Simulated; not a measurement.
**C₂H₈ClNOSi: a spread of methods and bases**

How do the results and run time of C₂H₈ClNOSi respond when the settings are drawn wide?

Program: an electronic-structure code, Gaussian basis. Level of theory: the settings change from run to run. These are calculated values, not measurements.

## (1) The molecule

An earlier PBE0-D4 in a triple-zeta def2 set relaxation fixed the geometry.

SMILES `CC[Si](N)(O)Cl`, 14 atoms, charge 0, spin multiplicity 1.

Atoms are counted from 1 here; the program's logs count them from 0.

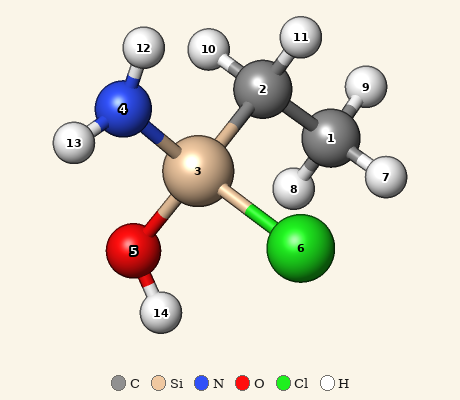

The structure; carbon grey, silicon light orange, nitrogen blue, oxygen red, chlorine green, hydrogen white; atoms are numbered from 1 in the order of the file.

## (2) SVWN5/6-31G*

in.yaml reads:

```yaml
crystal:
  periodic: [false, false, false]
  atoms:
    - {symbol: C, position_ang: [0.888723, -1.745269, 0.361561]}
    - {symbol: C, position_ang: [0.931213, -0.220220, 0.353422]}
    - {symbol: Si, position_ang: [-0.647220, 0.591362, -0.188072]}
    - {symbol: N, position_ang: [-0.463890, 2.275982, -0.189040]}
    - {symbol: O, position_ang: [-1.136434, 0.179452, -1.696522]}
    - {symbol: Cl, position_ang: [-2.153406, -0.100143, 1.084697]}
    - {symbol: H, position_ang: [0.123291, -2.117072, 1.046038]}
    - {symbol: H, position_ang: [0.663572, -2.139592, -0.632524]}
    - {symbol: H, position_ang: [1.846974, -2.167737, 0.672280]}
    - {symbol: H, position_ang: [1.714961, 0.139892, -0.322630]}
    - {symbol: H, position_ang: [1.187189, 0.159760, 1.349228]}
    - {symbol: H, position_ang: [0.004637, 2.747873, 0.566190]}
    - {symbol: H, position_ang: [-1.158756, 2.862168, -0.622473]}
    - {symbol: H, position_ang: [-1.813655, -0.495754, -1.753354]}
basis:
  gaussian: {orbitals: "6-31G*"}
hamiltonian: {xc: {name: SVWN5}}
```

Launch:

```bash
$ dft run in.yaml --threads 2 --pin off --events-out ev --progress --plain --max-ram 32768MiB --backend cpu
```

Output:

```text
Functional definition: SVWN5
  name "SVWN5"
  cite "Dirac, Proc. Camb. Phil. Soc. 26, 376 (1930) doi:10.1017/S0305004100016108"
  cite "Slater, Phys. Rev. 81, 385 (1951) doi:10.1103/PhysRev.81.385"
  cite "Vosko, Wilk & Nusair, Can. J. Phys. 58, 1200 (1980) doi:10.1139/p80-159"
  exchange = slater_x
  correlation = vwn5_c
1438 factors; their error is unknown
mean field evaluation 1: about -26006.4881 eV, gradient 9.7e1 eV
mean field evaluation 2: about -25964.4752 eV, gradient 1.6e2 eV
mean field evaluation 4: about -26025.1726 eV, gradient 1.1e1 eV
mean field evaluation 8: about -26025.4319 eV, gradient 3.7e-1 eV
mean field evaluation 16: about -26025.3424 eV, gradient 1.4e-4 eV
mean field -26025.34242768 eV, -956.4136936066 hartree, gradient 4.0e-5 eV, S^2 0.000000; 0 other end points of the search recorded, 0 dependent functions left out
reference -26025.34245848 eV, -956.4136947384 hartree; 33, 33 occupied and 81, 81 virtual orbitals, 1438 factors
Total energy: -26025.34245848 eV, -956.4136947384 hartree
```

Run time: 1.5 s. Hardware: 2 threads, shared host.

## (3) r2SCANh/STO-3G

Set apart from the defaults: charge +1, multiplicity 2, atoms shaken by 0.03 Å, a grid of angular degree 47, the search for lower states set to full.

in.yaml reads:

```yaml
crystal:
  periodic: [false, false, false]
  atoms:
    - {symbol: C, position_ang: [0.916106, -1.746516, 0.325621]}
    - {symbol: C, position_ang: [0.952418, -0.202627, 0.389927]}
    - {symbol: Si, position_ang: [-0.649528, 0.596838, -0.227298]}
    - {symbol: N, position_ang: [-0.461514, 2.205170, -0.171705]}
    - {symbol: O, position_ang: [-1.102523, 0.177231, -1.712760]}
    - {symbol: Cl, position_ang: [-2.107988, -0.140690, 1.093265]}
    - {symbol: H, position_ang: [0.160949, -2.148973, 1.103088]}
    - {symbol: H, position_ang: [0.662222, -2.126337, -0.678910]}
    - {symbol: H, position_ang: [1.892660, -2.186620, 0.675332]}
    - {symbol: H, position_ang: [1.758641, 0.165529, -0.332116]}
    - {symbol: H, position_ang: [1.198066, 0.124422, 1.368806]}
    - {symbol: H, position_ang: [0.060263, 2.766496, 0.535414]}
    - {symbol: H, position_ang: [-1.148262, 2.905597, -0.637925]}
    - {symbol: H, position_ang: [-1.782334, -0.535650, -1.785296]}
basis:
  gaussian: {orbitals: STO-3G, final_grid: {core_spheres: 20, valence_spheres: 16, degree: 47}}
total_charge: 1
magnetization: {spin_polarized: true, initial_magnetization: 1}
hamiltonian: {xc: {name: r2SCANh}}
scf: {lower_state_search: full}
```

Same command.

Output (excerpt; [...] marks lines left out):

```text
Functional definition: r2SCANh
  name "r2SCANh"
  cite "Bursch, Neugebauer, Ehlert & Grimme, J. Chem. Phys. 156, 134105 (2022) doi:10.1063/5.0086040"
  cite "Furness, Kaplan, Ning, Perdew & Sun, J. Phys. Chem. Lett. 11, 8208 (2020) doi:10.1021/acs.jpclett.0c02405"
  cite "Furness, Kaplan, Ning, Perdew & Sun, J. Phys. Chem. Lett. 11, 9248 (2020) doi:10.1021/acs.jpclett.0c03077"
  parent r2scan
[...]
591 factors; integrals over basis functions are off by at most 3.7e-5 eV
[...]
mean field -25832.04003341 eV, -949.3099616422 hartree, gradient 1.1e-5 eV, S^2 0.754912; 12 other end points of the search recorded, 0 dependent functions left out
reference -25832.04004042 eV, -949.3099618998 hartree; 33, 32 occupied and 13, 14 virtual orbitals, 591 factors
Total energy: -25832.04004042 eV, -949.3099618998 hartree
```

It took 22 s on 2 threads, shared host.

⟨S²⟩ 0.755.

## (4) wB97M-V/def2-SVPD

Options: atoms shaken by 0.15 Å, density fitting with cc-pVTZ-jkfit, finite nuclei.

in.yaml reads:

```yaml
crystal:
  periodic: [false, false, false]
  atoms:
    - {symbol: C, position_ang: [0.709483, -1.790210, 0.415535]}
    - {symbol: C, position_ang: [1.286111, -0.102426, 0.365439]}
    - {symbol: Si, position_ang: [-0.477042, 0.843686, -0.255976]}
    - {symbol: N, position_ang: [-0.478845, 2.482038, -0.366960]}
    - {symbol: O, position_ang: [-1.146720, 0.114361, -1.685937]}
    - {symbol: Cl, position_ang: [-2.262581, 0.178639, 1.215358]}
    - {symbol: H, position_ang: [0.060855, -2.260498, 1.109344]}
    - {symbol: H, position_ang: [0.828767, -2.144710, -0.554414]}
    - {symbol: H, position_ang: [1.900024, -2.197223, 0.686474]}
    - {symbol: H, position_ang: [1.828627, -0.079882, -0.177090]}
    - {symbol: H, position_ang: [1.323314, 0.419333, 1.163864]}
    - {symbol: H, position_ang: [-0.265489, 2.711025, 0.482823]}
    - {symbol: H, position_ang: [-1.032378, 2.947092, -0.912867]}
    - {symbol: H, position_ang: [-1.762510, -0.409411, -1.798494]}
basis:
  gaussian: {orbitals: def2-SVPD, fitting: {mean_field: cc-pVTZ-jkfit}, nuclear_model: gaussian}
hamiltonian: {xc: {name: wB97M-V}}
output: {forces: true}
```

Launched as before.

Output (excerpt; [...] marks lines left out):

```text
Functional definition: wB97M-V
  name "wB97M-V"
  cite "Mardirossian & Head-Gordon, J. Chem. Phys. 144, 214110 (2016) doi:10.1063/1.4952647"
  cite "Becke, J. Chem. Phys. 107, 8554 (1997) doi:10.1063/1.475007"
  cite "Vydrov & Van Voorhis, J. Chem. Phys. 133, 244103 (2010) doi:10.1063/1.3521275"
  # Of w^i u^j: cxij and so on, Table III.
[...]
  gx(w, u) = 1 - cx + cx01*u + cx10*w
  gss(w, u) = css00 + css04*u^4 + css10*w + css20*w^2 + css43*w^4*u^3
  gos(w, u) = cos00 + cos10*w + (cos20 + cos21*u)*w^2 + (cos60 + cos61*u)*w^6
[...]
      + integral(e_c_pw_mod_opposite_spin*gos(b97_w_opposite, b97_u_opposite)) + vv10(b, c)
798 factors; integrals over basis functions are off by at most 2.3e-1 eV
798 factors; integrals over basis functions are off by at most 3.9e-4 eV
[...]
Atom 4 at    -1.146720     0.114361    -1.685937 Å, force    11.361000     9.785746     3.001439 eV/Å
Atom 5 at    -2.262581     0.178639     1.215358 Å, force     1.876364     0.612589    -1.047308 eV/Å
Atom 6 at     0.060855    -2.260498     1.109344 Å, force    -1.081904     0.165974     0.631642 eV/Å
Atom 7 at     0.828767    -2.144710    -0.554414 Å, force    -1.100338    -0.547053    -2.270680 eV/Å
Atom 8 at     1.900024    -2.197223     0.686474 Å, force    -3.241669     0.569074     0.030087 eV/Å
Atom 9 at     1.828627    -0.079882    -0.177090 Å, force    22.400573     1.162332   -22.052289 eV/Å
Atom 10 at     1.323314     0.419333     1.163864 Å, force     1.290439     2.881237     6.488344 eV/Å
Atom 11 at    -0.265489     2.711025     0.482823 Å, force     1.446199     3.531867     6.298825 eV/Å
Atom 12 at    -1.032378     2.947092    -0.912867 Å, force    -4.223864     3.940299    -3.605580 eV/Å
Atom 13 at    -1.762510    -0.409411    -1.798494 Å, force    -9.951782    -8.405446    -1.266517 eV/Å
Dipole moment:     0.527957     0.262469    -0.176206 e Å
```

Wall time 20 s (2 threads, shared host); peak memory 0.81 GiB.

Largest force 32.845 eV/Å, dipole 2.96 D.

## (5) revPBE/aug-cc-pVTZ

in.yaml reads:

```yaml
crystal:
  periodic: [false, false, false]
  atoms:
    - {symbol: C, position_ang: [0.888723, -1.745269, 0.361561]}
    - {symbol: C, position_ang: [0.931213, -0.220220, 0.353422]}
    - {symbol: Si, position_ang: [-0.647220, 0.591362, -0.188072]}
    - {symbol: N, position_ang: [-0.463890, 2.275982, -0.189040]}
    - {symbol: O, position_ang: [-1.136434, 0.179452, -1.696522]}
    - {symbol: Cl, position_ang: [-2.153406, -0.100143, 1.084697]}
    - {symbol: H, position_ang: [0.123291, -2.117072, 1.046038]}
    - {symbol: H, position_ang: [0.663572, -2.139592, -0.632524]}
    - {symbol: H, position_ang: [1.846974, -2.167737, 0.672280]}
    - {symbol: H, position_ang: [1.714961, 0.139892, -0.322630]}
    - {symbol: H, position_ang: [1.187189, 0.159760, 1.349228]}
    - {symbol: H, position_ang: [0.004637, 2.747873, 0.566190]}
    - {symbol: H, position_ang: [-1.158756, 2.862168, -0.622473]}
    - {symbol: H, position_ang: [-1.813655, -0.495754, -1.753354]}
basis:
  gaussian: {orbitals: aug-cc-pVTZ}
hamiltonian: {xc: {name: revPBE}}
output: {forces: true}
```

Launch:

```bash
$ dft run in.yaml --threads 2 --pin off --events-out ev --progress --plain --max-ram 32768MiB --backend cuda --devices 0, --max-vram 18GiB
```

Output (excerpt; [...] marks lines left out):

```text
Functional definition: revPBE
  name "revPBE"
  cite "Zhang & Yang, Phys. Rev. Lett. 80, 890 (1998) doi:10.1103/PhysRevLett.80.890"
  cite "Perdew, Burke & Ernzerhof, Phys. Rev. Lett. 77, 3865 (1996) doi:10.1103/PhysRevLett.77.3865"
[...]
2008 factors; their error is unknown
[...]
mean field -26143.33337919 eV, -960.7497810973 hartree, gradient 1.6e-5 eV, S^2 0.000000; 0 other end points of the search recorded, 0 dependent functions left out
[...]
reference -26143.33346526 eV, -960.7497842604 hartree; 33, 33 occupied and 435, 435 virtual orbitals, 2008 factors
Total energy: -26143.33346526 eV, -960.7497842604 hartree
Atom 0 at     0.888723    -1.745269     0.361561 Å, force     0.028738    -0.180869     0.014190 eV/Å
Atom 1 at     0.931213    -0.220220     0.353422 Å, force     0.220989     0.048880     0.069394 eV/Å
[...]
Atom 4 at    -1.136434     0.179452    -1.696522 Å, force     0.016556     0.085346    -0.979642 eV/Å
Atom 5 at    -2.153406    -0.100143     1.084697 Å, force    -0.518545    -0.195151     0.426222 eV/Å
Atom 6 at     0.123291    -2.117072     1.046038 Å, force    -0.142675    -0.110572     0.142711 eV/Å
Atom 7 at     0.663572    -2.139592    -0.632524 Å, force    -0.038235    -0.114934    -0.208013 eV/Å
Atom 8 at     1.846974    -2.167737     0.672280 Å, force     0.221282    -0.116879     0.070581 eV/Å
Atom 9 at     1.714961     0.139892    -0.322630 Å, force     0.185698     0.074591    -0.132828 eV/Å
Atom 10 at     1.187189     0.159760     1.349228 Å, force     0.078239     0.081935     0.207245 eV/Å
Atom 11 at     0.004637     2.747873     0.566190 Å, force     0.151023     0.200427     0.257370 eV/Å
Atom 12 at    -1.158756     2.862168    -0.622473 Å, force    -0.238594     0.246031    -0.126455 eV/Å
Atom 13 at    -1.813655    -0.495754    -1.753354 Å, force    -0.322499    -0.316528    -0.040989 eV/Å
Dipole moment:     0.174835     0.121941     0.016730 e Å
```

Run time: 4.7 s. Hardware: 1 × H100 (card shared with other runs) with 2 threads, shared host; peak host memory 1 GiB.

Largest force 0.983 eV/Å, dipole 1.03 D.

## (6) SPW92/pcseg-2

This run has relativity set to none, high accuracy.

in.yaml, as its differences from that of step 5:

```diff
@@ -18,4 +18,4 @@
 basis:
-  gaussian: {orbitals: aug-cc-pVTZ}
-hamiltonian: {xc: {name: revPBE}}
-output: {forces: true}
+  gaussian: {orbitals: pcseg-2}
+hamiltonian: {xc: {name: SPW92}, pseudopotentials: {relativity: none}}
+accuracy: high
```

Launch:

```bash
$ dft run in.yaml --threads 2 --pin off --events-out ev --progress --plain --max-ram 32768MiB --backend cpu
```

Output:

```text
Functional definition: SPW92
  name "SPW92"
  cite "Dirac, Proc. Camb. Phil. Soc. 26, 376 (1930) doi:10.1017/S0305004100016108"
  cite "Slater, Phys. Rev. 81, 385 (1951) doi:10.1103/PhysRev.81.385"
  cite "Perdew & Wang, Phys. Rev. B 45, 13244 (1992) doi:10.1103/PhysRevB.45.13244"
  exchange = slater_x
  correlation = pw_c
5539 factors; integrals over basis functions are off by at most 3.0e-8 eV
mean field evaluation 1: about -26002.4925 eV, gradient 1.2e2 eV
mean field evaluation 2: about -25921.9123 eV, gradient 2.1e2 eV
mean field evaluation 4: about -26029.1842 eV, gradient 2.4e1 eV
mean field evaluation 8: about -26030.3241 eV, gradient 6.3e-1 eV
mean field evaluation 16: about -26030.3049 eV, gradient 1.5e-3 eV
mean field -26030.30490175 eV, -956.5960611650 hartree, gradient 9.9e-8 eV, S^2 0.000000; 0 other end points of the search recorded, 0 dependent functions left out
reference -26030.30490674 eV, -956.5960613485 hartree; 33, 33 occupied and 267, 267 virtual orbitals, 5539 factors
Total energy: -26030.30490674 eV, -956.5960613485 hartree
```

Wall time 39 s (2 threads, shared host); peak memory 2.6 GiB.

[end of part 1 of 2]

Hardware used for the timed runs behind this: 2 threads (processor not recorded), plus one NVIDIA H100 GPU for 2 of the runs. Some GPUs were shared, and the program was a development build.
